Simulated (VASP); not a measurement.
# FeNi3 (Awaruite): a series over U, part 2 of 2

Wanted: how far the results for FeNi3 (Awaruite) hang on the Hubbard correction. The start is a cell from a database of measured crystal structures.

VASP 6.6.1, plane waves and PAW; the level of theory is named at each step.

Still holding for the runs below: The magnetic state follows from one typed start and may not be the lowest. The k-mesh is coarse for a metal. A U on the itinerant d states of such a compound is hard to justify; it moves the bands at the Fermi level and favours large moments.

So far. Step 3 (Series over U, start order AFM, U 0): Energy at zero smearing: -29.02966 eV. Step 4 (Series over U, start order fm, U 2): Energy at zero smearing: -23.71440 eV.

### 5. Series over U, start order AFM, U 2

This step: LDA, DFT+U (Fe d 2 eV, Ni d 2 eV), spin-polarised from a ferrimagnetic start; plane waves and PAW (Ni, Fe) (VASP 6.6.1).

File INCAR:

```
SYSTEM = FeNi3
PREC = Accurate
ENCUT = 350
EDIFF = 1E-06
NELM = 150
ISMEAR = 1
SIGMA = 0.05
LREAL = .FALSE.
ALGO = Normal
GGA = CA
NBANDS = 33
ISPIN = 2
MAGMOM = 1 -1 1 -3
LDAU = .TRUE.
LDAUTYPE = 2
LDAUL = 2 2
LDAUU = 2 2
LDAUJ = 0 0
LDAUPRINT = 1
LASPH = .TRUE.
LMAXMIX = 4
LORBIT = 11
LWAVE = .FALSE.
LCHARG = .FALSE.
AMIX = 0.2
BMIX = 1E-04
AMIX_MAG = 0.8
BMIX_MAG = 1E-04
NEDOS = 1200
```

File POSCAR:

```
FeNi3
1.0
    3.5450000000      0.0000000000      0.0000000000
    0.0000000000      3.5450000000      0.0000000000
    0.0000000000      0.0000000000      3.5450000000
Ni Fe
3 1
Direct
    0.5000000000      0.5000000000      0.0000000000
    0.5000000000      0.0000000000      0.5000000000
    0.0000000000      0.5000000000      0.5000000000
    0.0000000000      0.0000000000      0.0000000000
```

File KPOINTS:

```
Automatic mesh
0
Gamma
5 5 5
0 0 0
```

The projector-augmented-wave data sets are Ni and Fe (LDA family, release 64).

The run is started by

```console
mpirun -np 1 vasp_std
```

The program printed:

```text
[... set-up lines as in an earlier step ...]
 entering main loop
       N       E                     dE             d eps       ncg     rms          rms(c)
DAV:   1     0.203757511947E+03    0.20376E+03   -0.12861E+04  2584   0.124E+03
DAV:   2    -0.127014286433E+02   -0.21646E+03   -0.20253E+03  2395   0.260E+02
DAV:   3    -0.267966068429E+02   -0.14095E+02   -0.13654E+02  2604   0.874E+01
DAV:   4    -0.269972553210E+02   -0.20065E+00   -0.20044E+00  2642   0.113E+01
[...]
DAV:  17    -0.237143207819E+02   -0.66513E-05   -0.21514E-05  2921   0.825E-02    0.166E-02
DAV:  18    -0.237143243724E+02   -0.35905E-05   -0.45660E-06  2359   0.322E-02    0.762E-03
DAV:  19    -0.237143245134E+02   -0.14102E-06   -0.14980E-06  1335   0.261E-02
   1 F= -.23714325E+02 E0= -.23714403E+02  d E =0.236722E-03  mag=    -4.8639
```

It took 79 s on 1 MPI rank of AMD EPYC 7R43, shared host; peak memory 0.1 GiB.

From OUTCAR (step 5):

```text
  Total       -5.4013692     -5.4018186     -5.4013692     -0.0000000     -0.0000000      0.0000000
  in kB     -194.2521009   -194.2682633   -194.2521009     -0.0000000     -0.0000000      0.0000000
  external PRESSURE =    -194.2574883 kB  Pullay stress =       0.0000000 kB

  FREE ENERGIE OF THE ION-ELECTRON SYSTEM (eV)
  ---------------------------------------------------
  free  energy   TOTEN  =       -23.7143245134 eV

  energy  without entropy=      -23.7145612357  energy(sigma->0) =      -23.71440342

 magnetization (x)
# of ion       s       p       d       tot
------------------------------------------
    1        0.017   0.049  -0.660  -0.594
    2        0.017   0.049  -0.660  -0.594
    3        0.017   0.049  -0.660  -0.594
    4       -0.007   0.005  -3.135  -3.136
--------------------------------------------------
tot          0.044   0.152  -5.114  -4.917

[... 3 parts as in an earlier step ...]

[... 1 further part left out ...]
[key lines of the parts left out:]
E-fermi :   8.1554
```

Energy at zero smearing: -23.71440 eV.

The run ends at a pressure of -19.43 GPa.

### 6. Series over U, start order fm, U 4

This step: LDA, DFT+U (Fe d 4 eV, Ni d 4 eV), spin-polarised from a ferromagnetic start; plane waves and PAW (Ni, Fe) (VASP 6.6.1).

INCAR: that of step 5 with these lines changed.

```diff
@@ -12,3 +12,3 @@
 ISPIN = 2
-MAGMOM = 1 -1 1 -3
+MAGMOM = 1 1 1 3
 LDAU = .TRUE.
@@ -16,3 +16,3 @@
 LDAUL = 2 2
-LDAUU = 2 2
+LDAUU = 4 4
 LDAUJ = 0 0
```

POSCAR is that of step 5.

KPOINTS is that of step 5.

The run is started by

```console
mpirun -np 1 vasp_std
```

The program printed:

```text
[... set-up lines as in an earlier step ...]
 entering main loop
       N       E                     dE             d eps       ncg     rms          rms(c)
DAV:   1     0.214487213206E+03    0.21449E+03   -0.12911E+04  1440   0.124E+03
DAV:   2    -0.604867422130E+01   -0.22054E+03   -0.20462E+03  1320   0.259E+02
DAV:   3    -0.217647926753E+02   -0.15716E+02   -0.15087E+02  1433   0.916E+01
DAV:   4    -0.219875209145E+02   -0.22273E+00   -0.22255E+00  1510   0.118E+01
[...]
DAV:  17    -0.187957697805E+02   -0.86498E-05   -0.98096E-06  1527   0.401E-02    0.546E-03
DAV:  18    -0.187957708482E+02   -0.10676E-05   -0.30092E-06  1148   0.147E-02    0.364E-03
DAV:  19    -0.187957710182E+02   -0.17002E-06   -0.76950E-07   794   0.105E-02
   1 F= -.18795771E+02 E0= -.18795464E+02  d E =-.920593E-03  mag=     4.8640
```

The job ended after 37 s (1 MPI rank; peak memory 0.1 GiB).

Parts of OUTCAR (step 6):

```text
  Total       -6.1367757     -6.1367757     -6.1367757     -0.0000000     -0.0000000      0.0000000
  in kB     -220.6998899   -220.6998899   -220.6998899     -0.0000000     -0.0000000      0.0000000
  external PRESSURE =    -220.6998899 kB  Pullay stress =       0.0000000 kB

  FREE ENERGIE OF THE ION-ELECTRON SYSTEM (eV)
  ---------------------------------------------------
  free  energy   TOTEN  =       -18.7957710182 eV

  energy  without entropy=      -18.7948504249  energy(sigma->0) =      -18.79546415

 magnetization (x)
# of ion       s       p       d       tot
------------------------------------------
    1       -0.022  -0.062   0.615   0.531
    2       -0.022  -0.062   0.615   0.531
    3       -0.022  -0.062   0.615   0.531
    4        0.004  -0.012   3.399   3.391
--------------------------------------------------
tot         -0.063  -0.198   5.243   4.982

[... 3 parts as in an earlier step ...]

[... 1 further part left out ...]
[key lines of the parts left out:]
E-fermi :   8.0472
```

Energy at zero smearing: -18.79546 eV.

The run ends at a pressure of -22.07 GPa.

### 7. Series over U, start order AFM, U 4

This step: LDA, DFT+U (Fe d 4 eV, Ni d 4 eV), spin-polarised from a ferrimagnetic start; plane waves and PAW (Ni, Fe) (VASP 6.6.1).

INCAR: that of step 6 with these lines changed.

```diff
@@ -12,3 +12,3 @@
 ISPIN = 2
-MAGMOM = 1 1 1 3
+MAGMOM = 1 -1 1 -3
 LDAU = .TRUE.
```

POSCAR is that of step 6.

KPOINTS is that of step 6.

The run is started by

```console
mpirun -np 1 vasp_std
```

The program printed:

```text
[... set-up lines as in an earlier step ...]
 entering main loop
       N       E                     dE             d eps       ncg     rms          rms(c)
DAV:   1     0.210047710083E+03    0.21005E+03   -0.12940E+04  2576   0.124E+03
DAV:   2    -0.576794738914E+01   -0.21582E+03   -0.20190E+03  2387   0.259E+02
DAV:   3    -0.212933213342E+02   -0.15525E+02   -0.15093E+02  2629   0.916E+01
DAV:   4    -0.215130524172E+02   -0.21973E+00   -0.21952E+00  2604   0.117E+01
[...]
DAV:  19    -0.187957687645E+02   -0.86642E-05   -0.25165E-05  3556   0.596E-02    0.900E-03
DAV:  20    -0.187957702875E+02   -0.15231E-05   -0.51201E-06  2469   0.261E-02    0.511E-03
DAV:  21    -0.187957709998E+02   -0.71227E-06   -0.11816E-06  1442   0.131E-02
   1 F= -.18795771E+02 E0= -.18795464E+02  d E =-.920549E-03  mag=    -4.8644
```

The job ended after 75 s (1 MPI rank; peak memory 0.11 GiB).

From OUTCAR (step 7):

```text
  Total       -6.1343377     -6.1373002     -6.1343377      0.0000000      0.0000000     -0.0000000
  in kB     -220.6122085   -220.7187515   -220.6122085      0.0000000      0.0000000     -0.0000000
  external PRESSURE =    -220.6477228 kB  Pullay stress =       0.0000000 kB

  FREE ENERGIE OF THE ION-ELECTRON SYSTEM (eV)
  ---------------------------------------------------
  free  energy   TOTEN  =       -18.7957709998 eV

  energy  without entropy=      -18.7948504512  energy(sigma->0) =      -18.79546415

 magnetization (x)
# of ion       s       p       d       tot
------------------------------------------
    1        0.022   0.062  -0.615  -0.531
    2        0.022   0.062  -0.615  -0.530
    3        0.022   0.062  -0.615  -0.531
    4       -0.004   0.012  -3.399  -3.391
--------------------------------------------------
tot          0.063   0.198  -5.244  -4.982

[... 3 parts as in an earlier step ...]

[... 1 further part left out ...]
[key lines of the parts left out:]
E-fermi :   8.0474
```

Spin moment in the PAW sphere by atom:

| atom | spin moment in the PAW sphere (μB) |
| --- | --- |
| Ni1 | -0.53 |
| Ni2 | -0.53 |
| Ni3 | -0.53 |
| Fe4 | -3.39 |

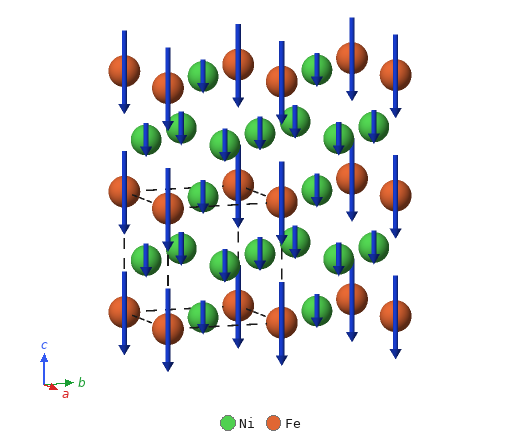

Spin moment in the PAW sphere as arrows, the longest 3.39 μB. Up and down stand for the sign. Arrows give size and sign along the axis of quantisation, drawn up and down the page. Each arrow also spans its atom, so small moments look longer than they are. 1×2×2 cells are drawn. Some periodic images of atoms are drawn too.

Energy at zero smearing: -18.79546 eV.

### 8. Series over U, start order fm, U 6

This step: LDA, DFT+U (Fe d 6 eV, Ni d 6 eV), spin-polarised from a ferromagnetic start; plane waves and PAW (Ni, Fe) (VASP 6.6.1).

INCAR: that of step 7 with these lines changed.

```diff
@@ -12,3 +12,3 @@
 ISPIN = 2
-MAGMOM = 1 -1 1 -3
+MAGMOM = 1 1 1 3
 LDAU = .TRUE.
@@ -16,3 +16,3 @@
 LDAUL = 2 2
-LDAUU = 4 4
+LDAUU = 6 6
 LDAUJ = 0 0
```

POSCAR is that of step 7.

KPOINTS is that of step 7.

The run is started by

```console
mpirun -np 1 vasp_std
```

The program printed:

```text
[... set-up lines as in an earlier step ...]
 entering main loop
       N       E                     dE             d eps       ncg     rms          rms(c)
DAV:   1     0.219857279504E+03    0.21986E+03   -0.13007E+04  1440   0.125E+03
DAV:   2     0.500082130412E+00   -0.21936E+03   -0.20352E+03  1328   0.258E+02
DAV:   3    -0.167526280460E+02   -0.17253E+02   -0.16693E+02  1438   0.957E+01
DAV:   4    -0.170020489462E+02   -0.24942E+00   -0.24924E+00  1512   0.123E+01
[...]
DAV:  19    -0.142894101611E+02   -0.30759E-05   -0.14257E-05  1564   0.340E-02    0.105E-02
DAV:  20    -0.142894125407E+02   -0.23796E-05   -0.23734E-06  1242   0.191E-02    0.818E-03
DAV:  21    -0.142894129637E+02   -0.42303E-06   -0.98727E-07   832   0.770E-03
   1 F= -.14289413E+02 E0= -.14289049E+02  d E =-.109172E-02  mag=     4.8671
```

It took 46 s on 1 MPI rank; peak memory 0.1 GiB.

Parts of OUTCAR (step 8):

```text
  Total       -6.9530060     -6.9530060     -6.9530060     -0.0000000     -0.0000000     -0.0000000
  in kB     -250.0543798   -250.0543798   -250.0543798     -0.0000000     -0.0000000     -0.0000000
  external PRESSURE =    -250.0543798 kB  Pullay stress =       0.0000000 kB

  FREE ENERGIE OF THE ION-ELECTRON SYSTEM (eV)
  ---------------------------------------------------
  free  energy   TOTEN  =       -14.2894129637 eV

  energy  without entropy=      -14.2883212444  energy(sigma->0) =      -14.28904906

 magnetization (x)
# of ion       s       p       d       tot
------------------------------------------
    1       -0.027  -0.071   0.574   0.476
    2       -0.027  -0.071   0.574   0.476
    3       -0.027  -0.071   0.574   0.476
    4        0.002  -0.017   3.627   3.612
--------------------------------------------------
tot         -0.079  -0.229   5.349   5.041

[... 3 parts as in an earlier step ...]

[... 1 further part left out ...]
[key lines of the parts left out:]
E-fermi :   7.9245
```

Spin moment in the PAW sphere by atom:

| atom | spin moment in the PAW sphere (μB) |
| --- | --- |
| Ni1 | 0.48 |
| Ni2 | 0.48 |
| Ni3 | 0.48 |
| Fe4 | 3.61 |

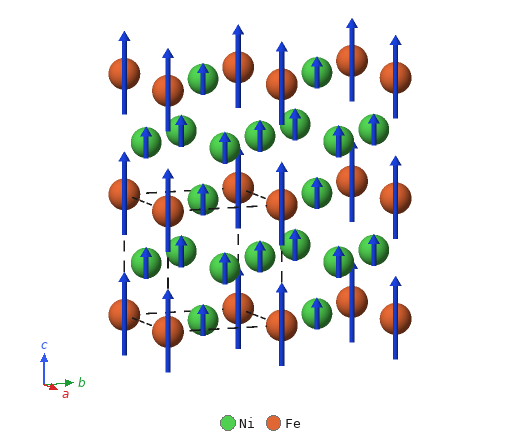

Spin moment in the PAW sphere as arrows, the longest 3.61 μB. Up and down stand for the sign. Arrows give size and sign along the axis of quantisation, drawn up and down the page. Each arrow also spans its atom, so small moments look longer than they are. 1×2×2 cells are drawn. Some periodic images of atoms are drawn too.

Energy at zero smearing: -14.28905 eV.

### 9. Series over U, start order AFM, U 6

This step: LDA, DFT+U (Fe d 6 eV, Ni d 6 eV), spin-polarised from a ferrimagnetic start; plane waves and PAW (Ni, Fe) (VASP 6.6.1).

INCAR: that of step 8 with these lines changed.

```diff
@@ -12,3 +12,3 @@
 ISPIN = 2
-MAGMOM = 1 1 1 3
+MAGMOM = 1 -1 1 -3
 LDAU = .TRUE.
```

POSCAR is that of step 8.

KPOINTS is that of step 8.

The run is started by

```console
mpirun -np 1 vasp_std
```

The program printed:

```text
[... set-up lines as in an earlier step ...]
 entering main loop
       N       E                     dE             d eps       ncg     rms          rms(c)
DAV:   1     0.215760333584E+03    0.21576E+03   -0.13018E+04  2568   0.125E+03
DAV:   2     0.894300446187E+00   -0.21487E+03   -0.20083E+03  2386   0.258E+02
DAV:   3    -0.163436149193E+02   -0.17238E+02   -0.16791E+02  2645   0.963E+01
DAV:   4    -0.165897502966E+02   -0.24614E+00   -0.24594E+00  2609   0.124E+01
[...]
DAV:  33    -0.142894132047E+02   -0.17371E-05   -0.10397E-05  2683   0.385E-02    0.291E-03
DAV:  34    -0.142894141607E+02   -0.95597E-06   -0.10379E-05  2829   0.363E-02    0.339E-03
DAV:  35    -0.142894146669E+02   -0.50624E-06   -0.34294E-06  1947   0.139E-02
   1 F= -.14289415E+02 E0= -.14289044E+02  d E =-.111349E-02  mag=    -4.8681
```

It took 2.1 min on 1 MPI rank; peak memory 0.1 GiB.

OUTCAR, selected parts (step 9):

```text
  Total       -6.9384895     -6.9422293     -6.9384895      0.0000000      0.0000000      0.0000000
  in kB     -249.5323168   -249.6668145   -249.5323168      0.0000000      0.0000000      0.0000000
  external PRESSURE =    -249.5771494 kB  Pullay stress =       0.0000000 kB

  FREE ENERGIE OF THE ION-ELECTRON SYSTEM (eV)
  ---------------------------------------------------
  free  energy   TOTEN  =       -14.2894146669 eV

  energy  without entropy=      -14.2883011805  energy(sigma->0) =      -14.28904350

 magnetization (x)
# of ion       s       p       d       tot
------------------------------------------
    1        0.027   0.071  -0.574  -0.476
    2        0.027   0.071  -0.574  -0.476
    3        0.027   0.071  -0.574  -0.476
    4       -0.002   0.017  -3.628  -3.613
--------------------------------------------------
tot          0.079   0.229  -5.350  -5.042

[... 3 parts as in an earlier step ...]

[... 1 further part left out ...]
[key lines of the parts left out:]
E-fermi :   7.9250
```

Energy at zero smearing: -14.28904 eV.

The run ends at a pressure of -24.96 GPa.

### 10. Series over U, start order fm, U 6 (run 2)

This step: LDA, DFT+U (Fe d 6 eV, Ni d 6 eV), spin-polarised from a ferromagnetic start; plane waves and PAW (Ni, Fe) (VASP 6.6.1).

INCAR: that of step 9 with these lines changed.

```diff
@@ -12,8 +12,8 @@
 ISPIN = 2
-MAGMOM = 1 -1 1 -3
+MAGMOM = 1 1 1 3
 LDAU = .TRUE.
-LDAUTYPE = 2
+LDAUTYPE = 1
 LDAUL = 2 2
 LDAUU = 6 6
-LDAUJ = 0 0
+LDAUJ = 0.9 0.9
 LDAUPRINT = 1
```

POSCAR is that of step 9.

KPOINTS is that of step 9.

The run is started by

```console
mpirun -np 1 vasp_std
```

The program printed:

```text
[... set-up lines as in an earlier step ...]
 entering main loop
       N       E                     dE             d eps       ncg     rms          rms(c)
DAV:   1     0.217507930756E+03    0.21751E+03   -0.12964E+04  1440   0.125E+03
DAV:   2    -0.241485957727E+01   -0.21992E+03   -0.20412E+03  1328   0.258E+02
DAV:   3    -0.189376488528E+02   -0.16523E+02   -0.15919E+02  1453   0.938E+01
DAV:   4    -0.191744732098E+02   -0.23682E+00   -0.23664E+00  1512   0.121E+01
[...]
DAV:  17    -0.163158791146E+02   -0.29343E-04   -0.36516E-05  1614   0.108E-01    0.137E-02
DAV:  18    -0.163158830275E+02   -0.39129E-05   -0.12192E-05  1888   0.455E-02    0.634E-03
DAV:  19    -0.163158838343E+02   -0.80675E-06   -0.25578E-06  1204   0.194E-02
   1 F= -.16315884E+02 E0= -.16315498E+02  d E =-.115892E-02  mag=     4.8633
```

Wall time 40 s (1 MPI rank); peak memory 0.1 GiB.

OUTCAR, selected parts (step 10):

```text
  Total       -6.4634951     -6.4634951     -6.4634951     -0.0000000     -0.0000000      0.0000000
  in kB     -232.4498600   -232.4498600   -232.4498600     -0.0000000     -0.0000000      0.0000000
  external PRESSURE =    -232.4498600 kB  Pullay stress =       0.0000000 kB

  FREE ENERGIE OF THE ION-ELECTRON SYSTEM (eV)
  ---------------------------------------------------
  free  energy   TOTEN  =       -16.3158838343 eV

  energy  without entropy=      -16.3147249144  energy(sigma->0) =      -16.31549753

 magnetization (x)
# of ion       s       p       d       tot
------------------------------------------
    1       -0.026  -0.070   0.607   0.511
    2       -0.026  -0.070   0.607   0.511
    3       -0.026  -0.070   0.607   0.511
    4        0.002  -0.017   3.497   3.483
--------------------------------------------------
tot         -0.076  -0.226   5.317   5.015

[... 3 parts as in an earlier step ...]

[... 1 further part left out ...]
[key lines of the parts left out:]
E-fermi :   8.0484
```

Spin moment in the PAW sphere by atom:

| atom | spin moment in the PAW sphere (μB) |
| --- | --- |
| Ni1 | 0.51 |
| Ni2 | 0.51 |
| Ni3 | 0.51 |
| Fe4 | 3.48 |

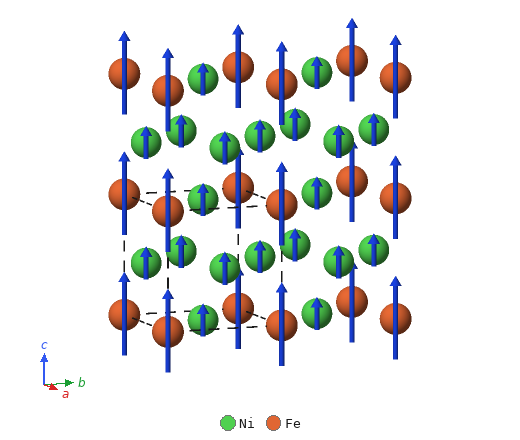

Spin moment in the PAW sphere as arrows, the longest 3.48 μB. Up and down stand for the sign. Arrows give size and sign along the axis of quantisation, drawn up and down the page. Each arrow also spans its atom, so small moments look longer than they are. 1×2×2 cells are drawn. Some periodic images of atoms are drawn too.

Energy at zero smearing: -16.31550 eV.

### 11. Series over U, start order AFM, U 6 (run 2)

This step: LDA, DFT+U (Fe d 6 eV, Ni d 6 eV), spin-polarised from a ferrimagnetic start; plane waves and PAW (Ni, Fe) (VASP 6.6.1).

INCAR: that of step 10 with these lines changed.

```diff
@@ -12,3 +12,3 @@
 ISPIN = 2
-MAGMOM = 1 1 1 3
+MAGMOM = 1 -1 1 -3
 LDAU = .TRUE.
```

POSCAR is that of step 10.

KPOINTS is that of step 10.

The run is started by

```console
mpirun -np 1 vasp_std
```

The program printed:

```text
[... set-up lines as in an earlier step ...]
 entering main loop
       N       E                     dE             d eps       ncg     rms          rms(c)
DAV:   1     0.213011765479E+03    0.21301E+03   -0.12990E+04  2576   0.125E+03
DAV:   2    -0.214192076071E+01   -0.21515E+03   -0.20120E+03  2386   0.258E+02
DAV:   3    -0.185087535301E+02   -0.16367E+02   -0.15923E+02  2637   0.939E+01
DAV:   4    -0.187412950493E+02   -0.23254E+00   -0.23234E+00  2606   0.120E+01
[...]
DAV:  31    -0.163158819904E+02    0.19422E-05   -0.16378E-04  3990   0.163E-01    0.777E-03
DAV:  32    -0.163158854510E+02   -0.34606E-05   -0.24183E-05  2595   0.361E-02    0.316E-03
DAV:  33    -0.163158855453E+02   -0.94304E-07   -0.79605E-06  1824   0.346E-02
   1 F= -.16315886E+02 E0= -.16315499E+02  d E =-.115901E-02  mag=    -4.8633
```

Wall time 2 min (1 MPI rank); peak memory 0.11 GiB.

Parts of OUTCAR (step 11):

```text
  Total       -6.4781625     -6.4756332     -6.4781625      0.0000000     -0.0000000      0.0000000
  in kB     -232.9773511   -232.8863878   -232.9773511      0.0000000     -0.0000000      0.0000000
  external PRESSURE =    -232.9470300 kB  Pullay stress =       0.0000000 kB

  FREE ENERGIE OF THE ION-ELECTRON SYSTEM (eV)
  ---------------------------------------------------
  free  energy   TOTEN  =       -16.3158855453 eV

  energy  without entropy=      -16.3147265377  energy(sigma->0) =      -16.31549921

 magnetization (x)
# of ion       s       p       d       tot
------------------------------------------
    1        0.026   0.070  -0.607  -0.511
    2        0.026   0.070  -0.607  -0.511
    3        0.026   0.070  -0.607  -0.511
    4       -0.002   0.017  -3.498  -3.484
--------------------------------------------------
tot          0.076   0.226  -5.318  -5.015

[... 3 parts as in an earlier step ...]

[... 1 further part left out ...]
[key lines of the parts left out:]
E-fermi :   8.0487
```

Energy at zero smearing: -16.31550 eV.

The run ends at a pressure of -23.29 GPa.

### 12. Summary

This step: DFT+U series, LDA; plane waves and PAW (VASP 6.6.1).

No new run; the numbers come from the runs before.

Energies at different U are not comparable. U series, by row:

| U (eV) | J (eV) | LDAUTYPE | start | energy (eV/atom) | mean moment (μB) | gap on the mesh (eV) | pressure (GPa) |
| --- | --- | --- | --- | --- | --- | --- | --- |
| 0 | 0 | - | fm | -7.257 | 1.211 | 0 | -17.3 |
| 0 | 0 | - | afm | -7.257 | 1.211 | 0 | -17.11 |
| 2 | 0 | 2 | fm | -5.929 | 1.23 | 0 | -19.52 |
| 2 | 0 | 2 | afm | -5.929 | 1.23 | 0 | -19.43 |
| 4 | 0 | 2 | fm | -4.699 | 1.246 | 0 | -22.07 |
| 4 | 0 | 2 | afm | -4.699 | 1.246 | 0 | -22.06 |
| 6 | 0 | 2 | fm | -3.572 | 1.26 | 0 | -25.01 |
| 6 | 0 | 2 | afm | -3.572 | 1.26 | 0 | -24.96 |
| 6 | 0.9 | 1 | fm | -4.079 | 1.254 | 0 | -23.25 |
| 6 | 0.9 | 1 | afm | -4.079 | 1.254 | 0 | -23.29 |

### 13. Summary of results

```yaml
u_0_ev_j_0_ev_fm_start: mean size of the moments 1.21 μB
u_0_ev_j_0_ev_afm_start: mean size of the moments 1.21 μB
u_2_ev_j_0_ev_fm_start: mean size of the moments 1.23 μB
u_2_ev_j_0_ev_afm_start: mean size of the moments 1.23 μB
u_4_ev_j_0_ev_fm_start: mean size of the moments 1.25 μB
u_4_ev_j_0_ev_afm_start: mean size of the moments 1.25 μB
u_6_ev_j_0_ev_fm_start: mean size of the moments 1.26 μB
u_6_ev_j_0_ev_afm_start: mean size of the moments 1.26 μB
u_6_ev_j_0p9_ev_fm_start: mean size of the moments 1.25 μB
u_6_ev_j_0p9_ev_afm_start: mean size of the moments 1.25 μB
```

What this shows: For the ferromagnetic start without J, from U = 0 to 6 eV the mean moment goes from 1.21 to 1.26 μB, the cell stays metallic, and the pressure goes from -17.3 to -25.0 GPa. A jump between neighbouring rows can also mean that the runs ended in different spin or orbital states. U acts inside the PAW spheres, so the same number means something else in a code with other projectors.

[Lines on the potential files, build, host, timing and source positions are cut from VASP's logs without a mark.]

[Logs are printed without paths, hosts, clocks, repeated set-up lines and the standing remarks that a program may print on its own settings, such as how far it seeks lower states.]

[Hosts, paths, dates, database ids (printed as entryN), source tags and the programs' standing remarks are cut or masked in the printed files.]

[Runs that stopped without an error message from VASP are left out.]

[In band tables of VASP the shares of atoms and orbitals are scaled to a sum of 1 inside the atoms' spheres.]
